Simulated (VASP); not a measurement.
# CaNi3: structure and properties in VASP, part 2 of 8

Aim: relax CaNi3 with LDA, compute its properties on that cell and hold them against experiment. The start is a computed cell from the Materials Project.

VASP 6.6.1; LDA, spin-polarised from a ferromagnetic start; plane waves and PAW (Ca_sv, Ni).

So far: The starting structure; Full relaxation (LDA).

**2. Full relaxation (LDA) (continued)**

Relaxation path:

| step | energy less that of the first step (eV) | largest force (eV/Å) | pressure (GPa) | volume (Å³) |
| --- | --- | --- | --- | --- |
| 1 | 0.0000 | 0.1229 | -8.64 | 171.56 |
| 2 | -0.2114 | 0.2344 | 6.52 | 153.11 |
| 3 | -0.3423 | 0.0924 | -0.08 | 159.75 |
| 4 | -0.3423 | 0.0967 | 0.09 | 159.52 |
| 5 | -0.3451 | 0.0392 | 0.06 | 159.40 |
| 6 | -0.3455 | 0.0440 | 0.10 | 159.34 |
| 7 | -0.3458 | 0.0072 | -0.07 | 159.53 |

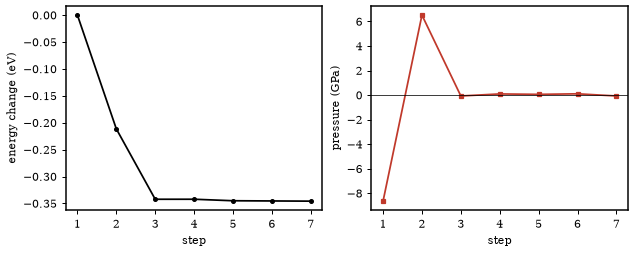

Energy and pressure along the relaxation.

| conventional cell, symmetrised | before | after | change |
| --- | --- | --- | --- |
| a (Å) | 4.977 | 4.848 | -2.6 % |
| b (Å) | 4.977 | 4.848 | -2.6 % |
| c (Å) | 23.991 | 23.512 | -2.0 % |
| volume (Å³/atom) | 14.30 | 13.29 | -7.0 % |

Final coordinates:

```
Ca Ni
1.0
     2.42403    4.19855    0.00000
    -2.42403    4.19855    0.00000
     0.00000   -2.79903    7.83722
Ca Ni
3 9
Direct
  0.85979 0.85979 0.57938
  0.14021 0.14021 0.42062
  0.00000 0.00000 0.00000
  0.91794 0.41936 0.75666
  0.41936 0.41936 0.75666
  0.41936 0.91794 0.75666
  0.08206 0.58064 0.24334
  0.58064 0.58064 0.24334
  0.58064 0.08206 0.24334
  0.66753 0.66753 0.00259
  0.33247 0.33247 0.99741
  0.50000 0.50000 0.50000
```

Numbers from this step:

```yaml
electrons: 120
bands: 86
irreducible_k_points: 19
symmetry_operations: 12
free_energy_toten: -68.1640 eV
energy_at_zero_smearing: -68.1582 eV
fermi_energy: 7.234 eV
pressure: -0.07463 GPa
moment_of_the_cell_from_the_last_line_of_the_log: 0 μB
metallic: yes
scf_cycles_over_all_ionic_steps: 96
```

Spin moment in the PAW sphere by atom:

| atom | spin moment in the PAW sphere (μB) |
| --- | --- |
| Ca1 | 0.0000 |
| Ca2 | 0.0000 |
| Ca3 | 0.0000 |
| Ni4 | 0.0000 |
| Ni5 | 0.0000 |
| Ni6 | 0.0000 |
| Ni7 | 0.0000 |
| Ni8 | 0.0000 |
| Ni9 | 0.0000 |
| Ni10 | 0.0010 |
| Ni11 | 0.0010 |
| Ni12 | 0.0000 |

It ends with a largest force of 0.007 eV/Å and a pressure of -0.07 GPa.

**3. Second relaxation**

The basis stayed that of the start cell while the cell moved. A rerun from the cell reached resets it; the error of the finite cutoff stays.

The input, INCAR:

```
SYSTEM = CaNi3
PREC = Accurate
ENCUT = 400
EDIFF = 1E-06
NELM = 100
ISMEAR = 1
SIGMA = 0.2
LREAL = .FALSE.
ALGO = Normal
GGA = CA
NBANDS = 86
ISPIN = 2
MAGMOM = 0 0 0 1 1 1 1 1 1 1 1 1
LASPH = .TRUE.
LMAXMIX = 4
LORBIT = 11
LWAVE = .FALSE.
LCHARG = .FALSE.
KPAR = 8
IBRION = 2
NSW = 60
ISIF = 3
EDIFFG = -0.01
```

The input, POSCAR:

```
CaNi3
1.0
    2.4240344556      4.1985508364      0.0000000000
   -2.4240344556      4.1985508364      0.0000000000
    0.0000000000     -2.7990338909      7.8372162495
Ca Ni
3 9
Direct
    0.8597947122      0.8597947122      0.5793841367
    0.1402052878      0.1402052878      0.4206158633
    0.0000000000      0.0000000000      0.0000000000
    0.9179351068      0.4193627823      0.7566606713
    0.4193627823      0.4193627823      0.7566606713
    0.4193627823      0.9179351068      0.7566606713
    0.0820648932      0.5806372177      0.2433393287
    0.5806372177      0.5806372177      0.2433393287
    0.5806372177      0.0820648932      0.2433393287
    0.6675294983      0.6675294983      0.0025884950
    0.3324705017      0.3324705017      0.9974115050
    0.5000000000      0.5000000000      0.5000000000
```

The input, KPOINTS:

```
Automatic mesh
0
Gamma
5 5 5
0 0 0
```

Potentials, in the order of the species: Ca_sv and Ni (LDA family, release 64).

Command:

```sh
> mpirun -np 8 vasp_std
```

Log:

```text
[banner, memory and clock lines left out]
running    8 mpi-ranks, on    1 nodes
 distrk:  each k-point on    1 cores,    8 groups
 distr:  one band on    1 cores,    1 groups

 POSCAR found type information on POSCAR CaNi
 POSCAR found :  2 types and      12 ions
 [... a notice as in an earlier step ...]

 LDA part: xc-table for (Slater(with rela. corr.)+CA(PZ))
 , standard interpolation
 POSCAR, INCAR and KPOINTS ok, starting setup
 FFT: planning ... GRIDC
 FFT: planning ... GRID_SOFT
 FFT: planning ... GRID
 WAVECAR not read
 entering main loop
       N       E                     dE             d eps       ncg     rms          rms(c)
DAV:   1     0.102234814116E+04    0.10223E+04   -0.42355E+04  6536   0.151E+03
DAV:   2     0.289516009606E+02   -0.99340E+03   -0.94485E+03  6536   0.392E+02
DAV:   3    -0.759846372373E+02   -0.10494E+03   -0.92419E+02  7294   0.146E+02
DAV:   4    -0.842706194837E+02   -0.82860E+01   -0.80974E+01 10520   0.345E+01
DAV:   5    -0.847081226754E+02   -0.43750E+00   -0.43602E+00 10544   0.620E+00    0.427E+01
DAV:   6    -0.118498005792E+03   -0.33790E+02   -0.28220E+02  7898   0.168E+02    0.714E+01
DAV:   7    -0.733877976568E+02    0.45110E+02   -0.11114E+02  7784   0.858E+01    0.198E+01
DAV:   8    -0.725781697361E+02    0.80963E+00   -0.19734E+01  8800   0.579E+01    0.372E+01
DAV:   9    -0.685454673887E+02    0.40327E+01   -0.55953E+01  8698   0.325E+01    0.718E+00
DAV:  10    -0.681905368376E+02    0.35493E+00   -0.24075E+00  9456   0.135E+01    0.332E+00
DAV:  11    -0.681487008986E+02    0.41836E-01   -0.56837E-01  9210   0.451E+00    0.163E+00
DAV:  12    -0.682049884225E+02   -0.56288E-01   -0.30319E-01  7920   0.774E+00    0.314E+00
DAV:  13    -0.681396022144E+02    0.65386E-01   -0.12996E-01  7852   0.628E+00    0.632E-01
DAV:  14    -0.681412514300E+02   -0.16492E-02   -0.23914E-02  9176   0.863E-01    0.566E-01
DAV:  15    -0.681405651380E+02    0.68629E-03   -0.77055E-03  8386   0.766E-01    0.318E-01
DAV:  16    -0.681401160101E+02    0.44913E-03   -0.85585E-04 10544   0.265E-01    0.192E-01
DAV:  17    -0.681400546571E+02    0.61353E-04   -0.40400E-04  8320   0.149E-01    0.109E-01
DAV:  18    -0.681400803129E+02   -0.25656E-04   -0.19200E-04  8704   0.811E-02    0.776E-02
DAV:  19    -0.681400783173E+02    0.19956E-05   -0.27207E-05  9510   0.492E-02    0.542E-02
DAV:  20    -0.681400996247E+02   -0.21307E-04   -0.85735E-05  7968   0.121E-01    0.264E-02
DAV:  21    -0.681401265517E+02   -0.26927E-04   -0.83894E-05  8544   0.725E-02    0.392E-02
DAV:  22    -0.681401371792E+02   -0.10628E-04   -0.43831E-05  7826   0.441E-02    0.388E-02
DAV:  23    -0.681401335603E+02    0.36189E-05   -0.16949E-05  8458   0.360E-02    0.269E-02
DAV:  24    -0.681401297314E+02    0.38289E-05   -0.66814E-06  8566   0.231E-02    0.140E-02
DAV:  25    -0.681401284650E+02    0.12664E-05   -0.31039E-06  5034   0.179E-02    0.381E-03
DAV:  26    -0.681401286676E+02   -0.20255E-06   -0.28119E-06  5558   0.796E-03
   1 F= -.68140129E+02 E0= -.68136759E+02  d E =-.681401E+02  mag=     0.8574
 curvature:   0.00 expect dE= 0.000E+00 dE for cont linesearch  0.000E+00
 trial: gam= 0.00000 g(F)=  0.328E-04 g(S)=  0.201E-03 ort = 0.000E+00 (trialstep = 0.100E+01)
 search vector abs. value=  0.234E-03
 bond charge predicted
       N       E                     dE             d eps       ncg     rms          rms(c)
DAV:   1    -0.681464078858E+02   -0.62794E-02   -0.68380E-02  7402   0.183E+00    0.757E-01
DAV:   2    -0.681567784821E+02   -0.10371E-01   -0.91359E-02  8040   0.247E+00    0.116E+00
DAV:   3    -0.681409188831E+02    0.15860E-01   -0.38437E-02  7814   0.202E+00    0.395E-01
DAV:   4    -0.681404664499E+02    0.45243E-03   -0.72017E-03  8200   0.109E+00    0.199E-01
DAV:   5    -0.681407623748E+02   -0.29592E-03   -0.23670E-03  9082   0.707E-01    0.299E-01
DAV:   6    -0.681401564552E+02    0.60592E-03   -0.12148E-03  9308   0.585E-01    0.560E-02
DAV:   7    -0.681401433926E+02    0.13063E-04   -0.12428E-04  9776   0.565E-02    0.248E-02
DAV:   8    -0.681401452090E+02   -0.18163E-05   -0.11738E-05  9088   0.272E-02    0.143E-02
DAV:   9    -0.681401451810E+02    0.27958E-07   -0.40297E-06  8184   0.176E-02
   2 F= -.68140145E+02 E0= -.68136748E+02  d E =-.165134E-04  mag=     0.8491
 trial-energy change:   -0.000017  1 .order   -0.000077   -0.000234    0.000080
 step:   0.4581(harm=  0.7456)  dis= 0.00020  next Energy=   -68.140176 (dE=-0.478E-04)
 reached required accuracy - stopping structural energy minimisation
```

It took 1.7 min on 8 MPI ranks of Intel Xeon 6975P-C (Granite Rapids), shared host; peak memory 3.1 GiB; 13 min of CPU time.

OUTCAR, selected parts (step 3):

```text
  LATTYP: Found a trigonal (rhomboedric) cell.
 ALAT       =     8.3220519864
 COS(alpha) =     0.8303137218

The static configuration has the point symmetry D_3d.

 Found     19 irreducible k-points:

   dimension x,y,z NGX =    32 NGY =   32 NGZ =   54
   dimension x,y,z NGXF=    64 NGYF=   64 NGZF=  108

   ENCUT  =  400.0 eV  29.40 Ry    5.42 a.u.   7.91  7.91 13.57*2*pi/ulx,y,z

   NELECT =     120.0000    total number of electrons

 E-fermi :   7.2524

 spin component 1
 k-point     1 :       0.0000    0.0000    0.0000
  band No.  band energies     occupation
    ...
     54       6.6484      1.00008
     55       6.7586      1.00133
     56       6.7586      1.00133
     57       7.1509      0.87422
     58       7.1509      0.87422
     59       7.4257     -0.00513
     60       7.4257     -0.00517
     61       8.1584     -0.00000
     62       8.2841     -0.00000
     63       8.5570     -0.00000
    ...

 k-point     2 :       0.2000    0.0000    0.0000
  band No.  band energies     occupation
    ...
     56       6.7772      1.00198
     57       6.8708      1.01063
     58       7.0212      1.03466
     59       7.0884      0.99497
     60       7.2038      0.69905
     61       7.2683      0.43311
     62       7.2788      0.38924
     63       8.6681     -0.00000
     64       8.7810     -0.00000
     65       8.8073     -0.00000
    ...

 k-point     3 :       0.4000   -0.0000   -0.0000
  band No.  band energies     occupation
    ...
     56       6.6300      1.00005
     57       6.7392      1.00086
     58       6.7784      1.00203
     59       6.8554      1.00838
     60       6.9234      1.02099
     61       7.2783      0.39163
     62       7.6026     -0.01639
     63       8.4437     -0.00000
     64       8.6896     -0.00000
     65       8.9236     -0.00000
    ...

 k-point     4 :       0.2000    0.2000    0.0000
  band No.  band energies     occupation
    ...
     56       6.7792      1.00206
     57       6.8794      1.01207
     58       7.0201      1.03479
     59       7.0999      0.97989
     60       7.1962      0.72785
     61       7.2533      0.49636
     62       7.2796      0.38609
     63       8.4483     -0.00000
     64       8.6885     -0.00000
     65       8.7647     -0.00000
    ...

  Total        0.0456706      0.0456706      0.0565184      0.0000000      0.0000000     -0.0000000
  in kB        0.4594028      0.4594028      0.5685221      0.0000000      0.0000000     -0.0000000
  external PRESSURE =       0.4957759 kB  Pullay stress =       0.0000000 kB

  energy-cutoff  :      400.00
  volume of cell :      159.28
      direct lattice vectors                 reciprocal lattice vectors
     2.422810355  4.196430632 -0.000000000     0.206371910  0.119148878  0.042555409
    -2.422810355  4.196430632 -0.000000000    -0.206371910  0.119148878  0.042555409
     0.000000000 -2.797620421  7.832925065     0.000000000  0.000000000  0.127666228

 POSITION                                       TOTAL-FORCE (eV/Angst)
 -----------------------------------------------------------------------------------
      0.00000      5.59524      4.53846         0.000000      0.000000      0.000994
      0.00000      0.00000      3.29447         0.000000     -0.000000     -0.000994
      0.00000      0.00000     -0.00000         0.000000      0.000000      0.000000
      1.20756      3.49481      5.92674         0.001956      0.001129     -0.004379
      0.00000      1.40324      5.92674         0.000000     -0.002259     -0.004379
     -1.20756      3.49481      5.92674        -0.001956      0.001129     -0.004379
     -1.20756      2.10043      1.90618        -0.001956     -0.001129      0.004379
      0.00000      4.19200      1.90618         0.000000      0.002259      0.004379
      1.20756      2.10043      1.90618         0.001956     -0.001129      0.004379
      0.00000      5.59524      0.01992         0.000000      0.000000      0.000729
      0.00000      0.00000      7.81301         0.000000     -0.000000     -0.000729
      0.00000      2.79762      3.91646         0.000000      0.000000      0.000000
 -----------------------------------------------------------------------------------
    total drift:                               -0.000000      0.000000     -0.000000

  FREE ENERGIE OF THE ION-ELECTRON SYSTEM (eV)
  ---------------------------------------------------
  free  energy   TOTEN  =       -68.1401451810 eV

  energy  without entropy=      -68.1299537979  energy(sigma->0) =      -68.13674805

 total charge
# of ion       s       p       d       tot
------------------------------------------
    1        2.082   5.858   0.405   8.345
    2        2.082   5.858   0.405   8.345
    3        2.065   5.860   0.349   8.274
    4        0.568   0.465   8.377   9.410
    5        0.568   0.465   8.377   9.410
    6        0.568   0.465   8.377   9.410
    7        0.568   0.465   8.377   9.410
    8        0.568   0.465   8.377   9.410
    9        0.568   0.465   8.377   9.410
   10        0.543   0.463   8.399   9.405
   11        0.543   0.463   8.399   9.405
   12        0.568   0.427   8.386   9.381
--------------------------------------------------
tot         11.291  21.718  76.606 109.615

 magnetization (x)
# of ion       s       p       d       tot
------------------------------------------
    1       -0.000  -0.001  -0.006  -0.007
    2       -0.000  -0.001  -0.006  -0.007
    3       -0.001  -0.001  -0.003  -0.005
    4       -0.001  -0.003   0.095   0.092
    5       -0.001  -0.003   0.095   0.092
    6       -0.001  -0.003   0.095   0.092
    7       -0.001  -0.003   0.095   0.092
    8       -0.001  -0.003   0.095   0.092
    9       -0.001  -0.003   0.095   0.092
   10        0.001  -0.002   0.160   0.158
   11        0.001  -0.002   0.160   0.158
   12       -0.001  -0.004   0.040   0.035
--------------------------------------------------
tot         -0.005  -0.027   0.915   0.882

[... 3 parts as in an earlier step ...]

[... 11 further parts left out ...]
```

CONTCAR:

```
CaNi3
   1.00000000000000
     2.4228103549657694    4.1964306319079299   -0.0000000000000098
    -2.4228103549657694    4.1964306319079299   -0.0000000000000098
     0.0000000000000000   -2.7976204212386548    7.8329250654479754
  Ca              Ni
     3     9
Direct
     0.8598025900268753    0.8598025900268753    0.5794077701806278
     0.1401974099731247    0.1401974099731247    0.4205922298193722
     0.0000000000000000    0.0000000000000000    0.0000000000000000
     0.9178248805045498    0.4194099761496481    0.7566448327038443
     0.4194099761496481    0.4194099761496481    0.7566448327038443
     0.4194099761496481    0.9178248805045498    0.7566448327038443
     0.0821751194954502    0.5805900238503519    0.2433551672961557
     0.5805900238503519    0.5805900238503519    0.2433551672961557
     0.5805900238503519    0.0821751194954502    0.2433551672961557
     0.6675142005281440    0.6675142005281440    0.0025426016844340
     0.3324857994718559    0.3324857994718559    0.9974573983155660
     0.5000000000000000    0.5000000000000000    0.5000000000000000
```

The magnetic state follows from one typed start and may not be the lowest.

Little changed from the start: no atom moved by 0.005 Å and no cell edge by 0.1 %.

Numbers from this step:

- free energy (TOTEN): -68.1401 eV
- energy at zero smearing: -68.1367 eV
- Fermi energy: 7.252 eV
- pressure: 0.04958 GPa
- moment of the cell, from the last line of the log: 0.8491 μB
- SCF cycles over all ionic steps: 35

Spin moment in the PAW sphere by atom:

| atom | spin moment in the PAW sphere (μB) |
| --- | --- |
| Ca1 | -0.007 |
| Ca2 | -0.007 |
| Ca3 | -0.005 |
| Ni4 | 0.092 |
| Ni5 | 0.092 |
| Ni6 | 0.092 |
| Ni7 | 0.092 |
| Ni8 | 0.092 |
| Ni9 | 0.092 |
| Ni10 | 0.158 |
| Ni11 | 0.158 |
| Ni12 | 0.035 |

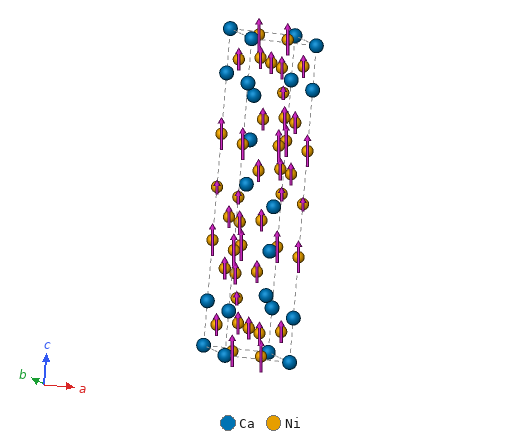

Spin moment in the PAW sphere as arrows, the longest 0.158 μB. Up and down stand for the sign. Arrows give size and sign along the axis of quantisation, drawn up and down the page. Each arrow also spans its atom, so small moments look longer than they are. Some periodic images of atoms are drawn too.

It ends with a largest force of 0.005 eV/Å and a pressure of 0.05 GPa.

(Part 2 of 8 ends here.)

[Lines on the potential files, build, host, timing and source positions are cut from VASP's logs without a mark.]

[Logs are printed without paths, hosts, clocks, repeated set-up lines and the standing remarks that a program may print on its own settings, such as how far it seeks lower states.]

[Hosts, paths, dates, database ids (printed as entryN), source tags and the programs' standing remarks are cut or masked in the printed files.]

[A measured line is paired with the nearest computed mode of its activity, which favours agreement.]

[In band tables of VASP the shares of atoms and orbitals are scaled to a sum of 1 inside the atoms' spheres.]
